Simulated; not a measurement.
**PbS: a listed cell, distorted in several ways**

A set of self-consistent runs on PbS under random distortions, further strains and shifts, distortions that keep the symmetry, other functionals, to map its energy surface near the listed cell.

Computed with an electronic-structure code (DFT PBE, scalar-relativistic, plane waves, PAW, unless a step's input says otherwise).

### 1 The structure to begin with

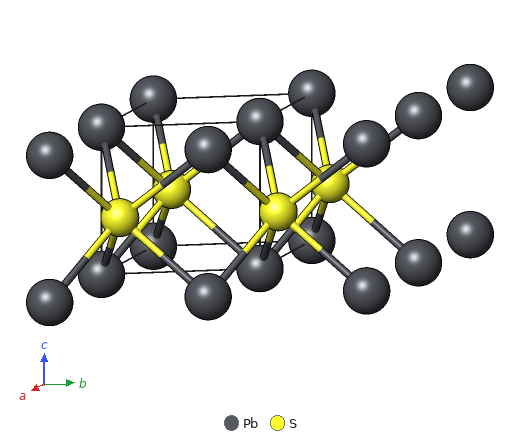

Start, viewed slightly off an axis; lead dark grey, sulfur yellow. 2×2×1 cells are drawn. Atoms on the faces are drawn again on the opposite ones.

As a file:

```xyz
2
Lattice="4.0897 0.0000 0.0000 -2.0448 3.5418 0.0000 0.0000 0.0000 3.7882" Properties=species:S:1:pos:R:3 pbc="T T T"
Pb    0.0000    0.0000    0.0000
S     2.0448    1.1806    1.8941
```

The structure comes from the Materials Project (structure only).

### 2 A random distortion, cell strained

Against the listed cell: strain xx, yy, zz, yz, xz, xy = +1.4, +2.8, -0.9, +0.6, +0.4, +0.7 %; atoms moved by 0.25 Å root mean square, at most 0.25 Å.

Contents of input.yaml:

```yaml
crystal:
  lattice:
    - [4.1489165092, 0.0275236654, 0.0156226452]
    - [-2.0506220611, 3.6271547385, 0.014820665]
    - [0.0144707979, 0.0242063871, 3.7549447754]
  atoms:
    - { symbol: Pb, position: [0.0642917143, 0.0072590575, 0.0044955779] }
    - { symbol: S, position: [0.6023749557, 0.3260742725, 0.4955044221] }
basis:
  ecutwfc: 420
kpoints:
  mp_grid: { grid: [10, 10, 10] }
hamiltonian:
  xc: pbe
scf:
  occupations: { method: gaussian, width: 0.1 }
output:
  forces: true
  stress: true
  eigenvalues: true
```

The program printed, shortened:

```text
Warning: RAYON_NUM_THREADS=1 ignored (pool sized by the plan → 1); use --threads N
[...]
Pseudopotentials: kind: paw
Pseudopotential: Pb, paw, valence charge 14, recommended cutoff 420 eV (normal), Pb.paw
Pseudopotential: S, paw, valence charge 6, recommended cutoff 420 eV (normal), S.paw
Functional definition: PBE
[...]
Crystal: 2 atoms, lattice volume = 56.716 Å³
Basis set: ecut = 420 eV, 1115 PW (Γ), exchange–correlation on 60×60×54 points (8 copies of the dense FFT grid, shifted against one another)
Bands: 14, of which v1, the nominal top of the filled ones, is band 10 counted from 1 (9 counted from 0)
Symmetry: 1 space group operations
Space group: P1 (ITA 1), of the structure as read, at distance tolerance 3.8e-5 Å
k-points: 504 of 1000 (time reversal used)
[...]
SCF iter   1: F=—  HF=-12809.143059 eV  |F-HF|=—  |Δ(HF+E_count)|=         —  Δρ=1.70e-3  dr2=2.56e-3  ethr=1.77e-3  ⟨swp⟩=6.1  Hψ=43197  notcnv=0
[...]
SCF iter   7: F=-12809.141832 eV  HF=-12809.141832 eV  |F-HF|=2.68e-9  |Δ(HF+E_count)|=   3.98e-8  Δρ=3.75e-6  dr2=8.59e-9  ethr=5.00e-10  ⟨swp⟩=6.0  Hψ=35324  notcnv=0
[...]
SCF converged after 7 iterations
Free energy (F): -12809.141832 eV
[...]
E sigma→0 (E₀):  -12809.141544 eV
Entropy (-TS):   -0.000574 eV (-0.287 meV/atom)
Fermi energy:    7.193645 eV
[...]
--- Forces (eV/Å), atoms counted from 1 ---
  atom   1  Pb    -0.65526269    -0.10645171     0.03277176
  atom   2  S      0.65528521     0.10644160    -0.03276425
[...]
--- Stress (GPa, compression-positive) ---
        0.291393       0.437071       0.004960
        0.437072       1.315974      -0.170046
        0.004960      -0.170046       2.996550
  P = ⅓ Tr σ = 1.5346 GPa (15.346 kbar)
--- Band table (eV; the first three rows and the last of 504) ---
  k-point 0: bands = ["-9.7046", "-9.5980", "-9.5538", "-9.5488", "-9.4872", "-5.8993", "0.8900", "4.8877", "5.1689", "6.0795", "9.7465", "11.5991", "12.9444", "13.7602"]
[...]
```

It took 37 s on 1 thread of an Arm CPU, shared host; peak memory 0.69 GiB.

### 3 A distortion that keeps the symmetry

What differs from the listed cell: strain xx, yy, zz, yz, xz, xy = -3.7, -3.7, +2.3, +0.0, +0.0, +0.0 %.

Contents of input.yaml:

```yaml
crystal:
  lattice:
    - [3.938869636, 0.0, 0.0]
    - [-1.969434818, 3.411161167, 0.0]
    - [0.0, 0.0, 3.875749421]
  atoms:
    - { symbol: Pb, position: [0.0, 0.0, 0.0] }
    - { symbol: S, position: [0.66666667, 0.33333333, 0.5] }
basis:
  ecutwfc: 420
kpoints:
  mp_grid: { grid: [12, 12, 12] }
hamiltonian:
  xc: pbe
scf:
  occupations: { method: gaussian, width: 0.1 }
output:
  forces: true
  stress: true
  eigenvalues: true
```

The program printed, shortened:

```text
Warning: RAYON_NUM_THREADS=1 ignored (pool sized by the plan → 1); use --threads N
[...]
[... 4 set-up lines as earlier in the session ...]
[...]
Crystal: 2 atoms, lattice volume = 52.075 Å³
Basis set: ecut = 420 eV, 1057 PW (Γ), exchange–correlation on 54×54×54 points (8 copies of the dense FFT grid, shifted against one another)
Bands: 14, of which v1, the nominal top of the filled ones, is band 10 counted from 1 (9 counted from 0)
Symmetry: 12 space group operations
Space group: P-6m2 (ITA 187), of the structure as read, at distance tolerance 3.7e-5 Å
k-points: 133 of 1728 (time reversal used)
[...]
SCF iter   1: F=—  HF=-12809.290460 eV  |F-HF|=—  |Δ(HF+E_count)|=         —  Δρ=1.39e-3  dr2=5.82e-4  ethr=1.77e-3  ⟨swp⟩=5.9  Hψ=10883  notcnv=0
[...]
SCF iter   6: F=-12809.289892 eV  HF=-12809.289892 eV  |F-HF|=1.24e-8  |Δ(HF+E_count)|=   7.33e-8  Δρ=5.58e-6  dr2=2.16e-8  ethr=5.00e-10  ⟨swp⟩=4.2  Hψ=9312  notcnv=0
[...]
SCF converged after 6 iterations
Free energy (F): -12809.289892 eV
[...]
E sigma→0 (E₀):  -12809.289231 eV
Entropy (-TS):   -0.001322 eV (-0.661 meV/atom)
Fermi energy:    8.242115 eV
[...]
--- Forces (eV/Å), atoms counted from 1 ---
  atom   1  Pb     0.00000000    -0.00000000     0.00000000
  atom   2  S      0.00000000     0.00000000     0.00000000
[...]
--- Stress (GPa, compression-positive) ---
        2.919204      -0.000000       0.000000
       -0.000000       2.919204       0.000000
        0.000000       0.000000      -0.232144
  P = ⅓ Tr σ = 1.8688 GPa (18.688 kbar)
--- Band table (eV; the first three rows and the last of 133) ---
  k-point 0: bands = ["-8.5420", "-8.5420", "-8.5322", "-8.4149", "-8.4149", "-5.0847", "1.9629", "5.6198", "6.8456", "6.8456", "12.2650", "12.2650", "13.4325", "15.0005"]
[...]
```

Wall time 7.8 s (1 thread of an Arm CPU, shared host); peak memory 0.39 GiB.

### 4 A change within a subgroup

What differs from the listed cell: strain xx, yy, zz, yz, xz, xy = +3.8, +0.7, -3.7, +1.9, +3.3, +2.7 %; atoms moved by 0.03 Å root mean square, at most 0.03 Å.

Contents of input.yaml:

```yaml
crystal:
  lattice:
    - [4.2466193869, 0.1097674859, 0.1335286295]
    - [-2.0282482621, 3.5130366994, -1.7223e-06]
    - [0.1236836526, 0.0714069479, 3.647550241]
  atoms:
    - { symbol: Pb, position: [0.0035850002, 0.0017925001, -0.0071751024] }
    - { symbol: S, position: [0.6630816698, 0.3315408299, 0.5071751024] }
basis:
  ecutwfc: 420
kpoints:
  mp_grid: { grid: [10, 10, 10] }
hamiltonian:
  xc: pbe
scf:
  occupations: { method: gaussian, width: 0.1 }
output:
  forces: true
  stress: true
  eigenvalues: true
```

The program printed, shortened:

```text
Warning: the atoms were moved onto the symmetric positions of the space group found under crystal.symmetry.tolerance 1.0e-5 (fractional; no operation is sought that the atoms, as they stand in a round, miss by more than twice it, and no atom is moved by as much as it), and the run uses [...]
Warning: RAYON_NUM_THREADS=1 ignored (pool sized by the plan → 1); use --threads N
[...]
[... 4 set-up lines as earlier in the session ...]
[...]
Crystal: 2 atoms, lattice volume = 55.151 Å³
Basis set: ecut = 420 eV, 1069 PW (Γ), exchange–correlation on 60×60×50 points (8 copies of the dense FFT grid, shifted against one another)
Bands: 14, of which v1, the nominal top of the filled ones, is band 10 counted from 1 (9 counted from 0)
Symmetry: 2 space group operations
Space group: Cm (ITA 8), of the structure as read, at distance tolerance 3.8e-5 Å
k-points: 282 of 1000 (time reversal used)
[...]
SCF iter   1: F=—  HF=-12809.278334 eV  |F-HF|=—  |Δ(HF+E_count)|=         —  Δρ=1.40e-3  dr2=9.53e-4  ethr=1.77e-3  ⟨swp⟩=5.8  Hψ=23181  notcnv=0
[...]
SCF iter   6: F=-12809.277555 eV  HF=-12809.277555 eV  |F-HF|=6.79e-9  |Δ(HF+E_count)|=   3.09e-8  Δρ=6.89e-6  dr2=3.01e-8  ethr=5.00e-10  ⟨swp⟩=3.6  Hψ=18546  notcnv=0
[...]
SCF converged after 6 iterations
Free energy (F): -12809.277555 eV
[...]
E sigma→0 (E₀):  -12809.277240 eV
Entropy (-TS):   -0.000629 eV (-0.315 meV/atom)
Fermi energy:    7.653851 eV
[...]
--- Forces (eV/Å), atoms counted from 1 ---
  atom   1  Pb    -0.12698095    -0.07331248    -0.03595418
  atom   2  S      0.12696709     0.07330448     0.03595655
[...]
--- Stress (GPa, compression-positive) ---
       -0.929775      -0.249012      -1.054285
       -0.249012      -0.642241      -0.608692
       -1.054285      -0.608692       3.432623
  P = ⅓ Tr σ = 0.6202 GPa (6.202 kbar)
--- Band table (eV; the first three rows and the last of 282) ---
  k-point 0: bands = ["-9.3118", "-9.2443", "-9.2258", "-9.1559", "-9.1530", "-5.5546", "1.1856", "5.4576", "5.8411", "6.0539", "10.6046", "10.9223", "13.1150", "14.2423"]
[...]
```

It took 17 s on 1 thread, shared host; peak memory 0.51 GiB.

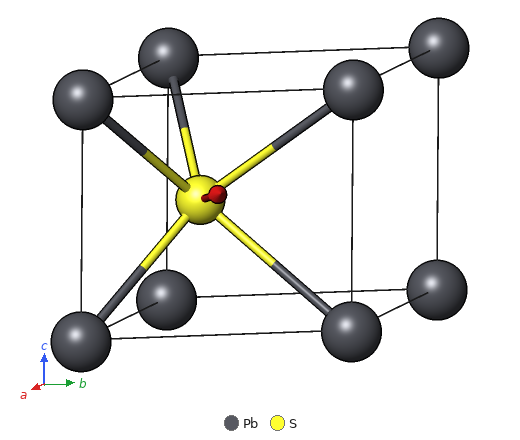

The distorted cell with the forces as red arrows; the longest stands for 0.15 eV/Å.

### 5 A change within the space group

The change: strain xx, yy, zz, yz, xz, xy = +2.0, +2.0, -7.0, +0.0, +0.0, +0.0 %.

Contents of input.yaml:

```yaml
crystal:
  lattice:
    - [4.1700193493, 0.0, 0.0]
    - [-2.0850096746, 3.6113426908, 0.0]
    - [0.0, 0.0, 3.5216315699]
  atoms:
    - { symbol: Pb, position: [0.0, 0.0, 0.0] }
    - { symbol: S, position: [0.66666667, 0.33333333, 0.5] }
basis:
  ecutwfc: 420
kpoints:
  mp_grid: { grid: [12, 12, 12] }
hamiltonian:
  xc: pbe
scf:
  occupations: { method: gaussian, width: 0.1 }
output:
  forces: true
  stress: true
  eigenvalues: true
```

The program printed, shortened:

```text
Warning: RAYON_NUM_THREADS=1 ignored (pool sized by the plan → 1); use --threads N
[...]
[... 4 set-up lines as earlier in the session ...]
[...]
Crystal: 2 atoms, lattice volume = 53.034 Å³
Basis set: ecut = 420 eV, 1013 PW (Γ), exchange–correlation on 60×60×48 points (8 copies of the dense FFT grid, shifted against one another)
Bands: 14, of which v1, the nominal top of the filled ones, is band 10 counted from 1 (9 counted from 0)
[... 1 set-up line as earlier in the session ...]
Space group: P-6m2 (ITA 187), of the structure as read, at distance tolerance 3.8e-5 Å
k-points: 133 of 1728 (time reversal used)
[...]
SCF iter   1: F=—  HF=-12809.232669 eV  |F-HF|=—  |Δ(HF+E_count)|=         —  Δρ=1.43e-3  dr2=8.82e-4  ethr=1.77e-3  ⟨swp⟩=5.7  Hψ=10820  notcnv=0
[...]
SCF iter   6: F=-12809.231836 eV  HF=-12809.231836 eV  |F-HF|=9.39e-9  |Δ(HF+E_count)|=   4.96e-8  Δρ=6.63e-6  dr2=2.05e-8  ethr=5.00e-10  ⟨swp⟩=6.5  Hψ=9538  notcnv=0
[...]
SCF converged after 6 iterations
Free energy (F): -12809.231836 eV
[...]
E sigma→0 (E₀):  -12809.231428 eV
Entropy (-TS):   -0.000815 eV (-0.408 meV/atom)
Fermi energy:    8.194944 eV
[...]
--- Forces (eV/Å), atoms counted from 1 ---
  atom   1  Pb     0.00000000    -0.00000000     0.00000000
  atom   2  S     -0.00000000     0.00000000     0.00000000
[...]
--- Stress (GPa, compression-positive) ---
        0.445275      -0.000000       0.000000
       -0.000000       0.445275       0.000000
        0.000000       0.000000       8.038480
  P = ⅓ Tr σ = 2.9763 GPa (29.763 kbar)
--- Band table (eV; the first three rows and the last of 133) ---
  k-point 0: bands = ["-8.8337", "-8.7069", "-8.7069", "-8.6208", "-8.6208", "-5.3032", "1.7876", "6.0010", "6.0010", "6.6331", "11.1126", "11.1126", "13.7581", "14.7617"]
[...]
```

It took 7.9 s on 1 thread of an Arm CPU, shared host; peak memory 0.39 GiB.

### 6 Another functional, on a distorted cell: r2SCAN

The change: strain xx, yy, zz, yz, xz, xy = +7.5, +7.5, -1.5, +0.0, +0.0, +0.0 %.

Contents of input.yaml:

```yaml
crystal:
  lattice:
    - [4.3969566739, 0.0, 0.0]
    - [-2.1984783369, 3.807876179, 0.0]
    - [0.0, 0.0, 3.7318369567]
  atoms:
    - { symbol: Pb, position: [0.0, 0.0, 0.0] }
    - { symbol: S, position: [0.66666667, 0.33333333, 0.5] }
basis:
  ecutwfc: 500
kpoints:
  mp_grid: { grid: [12, 12, 12] }
hamiltonian:
  xc: r2scan
scf:
  occupations: { method: gaussian, width: 0.1 }
output:
  forces: true
  stress: true
  eigenvalues: true
```

The program printed, shortened:

```text
Warning: RAYON_NUM_THREADS=1 ignored (pool sized by the plan → 1); use --threads N
[...]
[... 1 set-up line as earlier in the session ...]
Pseudopotential: Pb, paw, valence charge 14, recommended cutoff 500 eV (meta_gga), Pb.paw
Pseudopotential: S, paw, valence charge 6, recommended cutoff 500 eV (meta_gga), S.paw
Functional definition: r2SCAN
[...]
Crystal: 2 atoms, lattice volume = 62.482 Å³
Basis set: ecut = 500 eV, 1585 PW (Γ), exchange–correlation on 144×144×120 points (64 copies of the dense FFT grid, shifted against one another)
Bands: 14, of which v1, the nominal top of the filled ones, is band 10 counted from 1 (9 counted from 0)
[... 1 set-up line as earlier in the session ...]
Space group: P-6m2 (ITA 187), of the structure as read, at distance tolerance 4.0e-5 Å
k-points: 133 of 1728 (time reversal used)
[...]
SCF iter   1: F=—  HF=-12827.517640 eV  |F-HF|=—  |Δ(HF+E_count)|=         —  Δρ=5.88e-3  dr2=2.17e-2  dr2_τ=3.65e-3  ethr=1.77e-3  ⟨swp⟩=5.7  Hψ=10985  notcnv=0
[...]
SCF iter   6: F=-12827.516942 eV  HF=-12827.516942 eV  |F-HF|=3.48e-8  |Δ(HF+E_count)|=   9.59e-7  Δρ=5.67e-6  dr2=4.67e-8  dr2_τ=2.53e-9  ethr=5.00e-10  ⟨swp⟩=7.0  Hψ=10155  notcnv=0
[...]
SCF converged after 6 iterations
Free energy (F): -12827.516942 eV
[...]
E sigma→0 (E₀):  -12827.516942 eV
Entropy (-TS):   -0.000000 eV (-0.000 meV/atom)
Fermi energy:    6.109419 eV
[...]
--- Forces (eV/Å), atoms counted from 1 ---
  atom   1  Pb    -0.00000000     0.00000000     0.00000000
  atom   2  S      0.00000000    -0.00000000     0.00000000
[...]
--- Stress (GPa, compression-positive) ---
       -6.844241       0.000000       0.000000
        0.000000      -6.844241       0.000000
        0.000000       0.000000      -2.377576
  P = ⅓ Tr σ = -5.3554 GPa (-53.554 kbar)
--- Band table (eV; the first three rows and the last of 133) ---
  k-point 0: bands = ["-11.7310", "-11.6606", "-11.6606", "-11.6022", "-11.6022", "-7.0219", "-0.9951", "4.1615", "4.1615", "4.6684", "9.0590", "9.0590", "12.2162", "12.3542"]
[...]
```

Wall time 23 s (1 thread of an Arm CPU, shared host); peak memory 0.58 GiB.

### 7 A distortion of lower symmetry

The change: strain xx, yy, zz, yz, xz, xy = -0.8, +0.4, +0.9, +0.3, -0.2, -1.0 %; atoms moved by 0.15 Å root mean square, at most 0.15 Å.

Contents of input.yaml:

```yaml
crystal:
  lattice:
    - [4.057348178, -0.0408969769, -0.0082202924]
    - [-2.0640919099, 3.5751226657, 0.0164355478]
    - [-0.0076142157, 0.0131828212, 3.8212755796]
  atoms:
    - { symbol: Pb, position: [0.0423515609, 0.0211757805, 0.0] }
    - { symbol: S, position: [0.6243151091, 0.3121575495, 0.5] }
basis:
  ecutwfc: 420
kpoints:
  mp_grid: { grid: [10, 10, 10] }
hamiltonian:
  xc: pbe
scf:
  occupations: { method: gaussian, width: 0.1 }
output:
  forces: true
  stress: true
  eigenvalues: true
  populations: true
```

The program printed, shortened:

```text
Warning: the atoms were moved onto the symmetric positions of the space group found under crystal.symmetry.tolerance 1.0e-5 (fractional; no operation is sought that the atoms, as they stand in a round, miss by more than twice it, and no atom is moved by as much as it), and the run uses [...]
Warning: RAYON_NUM_THREADS=1 ignored (pool sized by the plan → 1); use --threads N
[...]
[... 4 set-up lines as earlier in the session ...]
[...]
Crystal: 2 atoms, lattice volume = 55.106 Å³
Basis set: ecut = 420 eV, 1085 PW (Γ), exchange–correlation on 60×60×54 points (8 copies of the dense FFT grid, shifted against one another)
Bands: 14, of which v1, the nominal top of the filled ones, is band 10 counted from 1 (9 counted from 0)
[... 1 set-up line as earlier in the session ...]
Space group: C2 (ITA 5), of the structure as read, at distance tolerance 3.8e-5 Å
[...]
SCF iter   7: F=-12809.251449 eV  HF=-12809.251449 eV  |F-HF|=4.58e-10  |Δ(HF+E_count)|=   1.22e-8  Δρ=1.94e-6  dr2=2.02e-9  ethr=5.00e-10  ⟨swp⟩=5.3  Hψ=18598  notcnv=0
[...]
SCF converged after 7 iterations
Free energy (F): -12809.251449 eV
[...]
E sigma→0 (E₀):  -12809.251168 eV
Entropy (-TS):   -0.000562 eV (-0.281 meV/atom)
Fermi energy:    7.553111 eV
[...]
--- Forces (eV/Å), atoms counted from 1 ---
  atom   1  Pb    -0.44674073    -0.25792589     0.00000000
  atom   2  S      0.44674992     0.25793120    -0.00000000
[...]
--- Stress (GPa, compression-positive) ---
        1.308628       0.256663       0.016976
        0.256663       1.012259      -0.029403
        0.016976      -0.029403       0.797971
  P = ⅓ Tr σ = 1.0396 GPa (10.396 kbar)
--- Band table (eV; the first three rows and the last of 282) ---
  k-point 0: bands = ["-9.3050", "-9.2530", "-9.2161", "-9.1714", "-9.1318", "-5.5948", "1.2377", "5.2739", "5.6480", "6.3366", "10.4132", "11.8062", "13.1190", "14.1592"]
[...]
--- Löwdin populations: 2 sites ---
  site symbol       q [e]
     0     Pb     13.4722
     1      S      6.4638
  spilling = 0.003199 (of n_electrons = 20.000000)
```

Run time: 23 s. Hardware: 1 thread, shared host; peak memory 0.5 GiB.

By site:

```
atom  Löwdin electrons
 Pb1             13.47
  S2              6.46
```

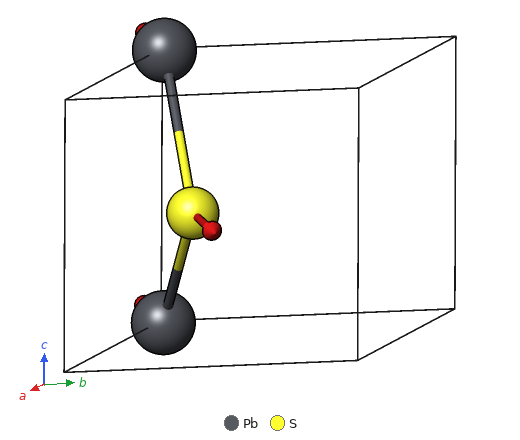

The distorted cell with the forces as red arrows; the longest stands for 0.52 eV/Å.

### 8 A change within the space group

The change: strain xx, yy, zz, yz, xz, xy = +2.1, +2.1, -0.9, +0.0, +0.0, +0.0 %.

Contents of input.yaml:

```yaml
crystal:
  lattice:
    - [4.1751314714, 0.0, 0.0]
    - [-2.0875657356, 3.6157699184, 0.0]
    - [0.0, 0.0, 3.7536567986]
  atoms:
    - { symbol: Pb, position: [0.0, 0.0, 0.0] }
    - { symbol: S, position: [0.66666667, 0.33333333, 0.5] }
basis:
  ecutwfc: 420
kpoints:
  mp_grid: { grid: [12, 12, 12] }
hamiltonian:
  xc: pbe
scf:
  occupations: { method: gaussian, width: 0.1 }
output:
  forces: true
  stress: true
  eigenvalues: true
```

The program printed, shortened:

```text
Warning: RAYON_NUM_THREADS=1 ignored (pool sized by the plan → 1); use --threads N
[...]
[... 4 set-up lines as earlier in the session ...]
[...]
Crystal: 2 atoms, lattice volume = 56.666 Å³
Basis set: ecut = 420 eV, 1135 PW (Γ), exchange–correlation on 60×60×54 points (8 copies of the dense FFT grid, shifted against one another)
Bands: 14, of which v1, the nominal top of the filled ones, is band 10 counted from 1 (9 counted from 0)
[... 2 set-up lines as earlier in the session ...]
k-points: 133 of 1728 (time reversal used)
[...]
SCF iter   1: F=—  HF=-12809.313777 eV  |F-HF|=—  |Δ(HF+E_count)|=         —  Δρ=1.52e-3  dr2=1.57e-3  ethr=1.77e-3  ⟨swp⟩=5.6  Hψ=10775  notcnv=0
[...]
SCF iter   6: F=-12809.313179 eV  HF=-12809.313179 eV  |F-HF|=9.71e-9  |Δ(HF+E_count)|=   4.19e-7  Δρ=4.12e-6  dr2=1.16e-8  ethr=5.00e-10  ⟨swp⟩=3.8  Hψ=9723  notcnv=0
[...]
SCF converged after 6 iterations
Free energy (F): -12809.313179 eV
[...]
E sigma→0 (E₀):  -12809.313039 eV
Entropy (-TS):   -0.000280 eV (-0.140 meV/atom)
Fermi energy:    7.236391 eV
[...]
--- Forces (eV/Å), atoms counted from 1 ---
  atom   1  Pb     0.00000000    -0.00000000     0.00000000
  atom   2  S     -0.00000000    -0.00000000    -0.00000000
[...]
--- Stress (GPa, compression-positive) ---
       -1.747442       0.000000       0.000000
        0.000000      -1.747442       0.000000
        0.000000       0.000000      -0.139419
  P = ⅓ Tr σ = -1.2114 GPa (-12.114 kbar)
--- Band table (eV; the first three rows and the last of 133) ---
  k-point 0: bands = ["-9.6468", "-9.6085", "-9.6085", "-9.5223", "-9.5223", "-5.6918", "0.7515", "5.4285", "5.5529", "5.5529", "10.5280", "10.5280", "12.6824", "13.6886"]
[...]
```

It took 8.9 s on 1 thread of an Arm CPU, shared host; peak memory 0.4 GiB.

### 9 Results

```
step                                             case  energy (meV/atom)  pressure (GPa)  largest force (eV/Å)  gap on the mesh (eV)
   2               a random distortion, cell strained               +0.0             1.5                  0.66                  0.00
   3             a distortion that keeps the symmetry             -73.8*             1.9                  0.00                  0.00
   4                       a change within a subgroup              -67.8             0.6                  0.15                  0.00
   5                  a change within the space group             -44.9*             3.0                  0.00                  0.00
   6  another functional, on a distorted cell: r2SCAN                n/a            -5.4                  0.00                  0.48
   7                   a distortion of lower symmetry              -54.8             1.0                  0.52                  0.00
   8                  a change within the space group             -85.7*            -1.2                  0.00                  0.00
```

Energies are counted from step 2, with the smearing taken to zero; a star marks another k mesh, which can shift energies by itself, so starred rows don't rank against the others. Other atoms or functionals have another zero of energy (n/a). A gap of 0.00 means none on the mesh at this level.

What this shows: Among the distorted cells of the listed formula and level the largest force, 0.66 eV/Å, comes in step 2, shared by 2 atoms. The distorted cells of the listed formula and level show no gap on the mesh. These runs have no spin-orbit coupling; with Pb it would split and shift bands.

These are semilocal Kohn-Sham gaps, which aren't the measured quantity. Such gaps usually fall short of the measured ones; spin-orbit coupling, left out here, narrows gaps with Pb, so the two errors partly cancel.
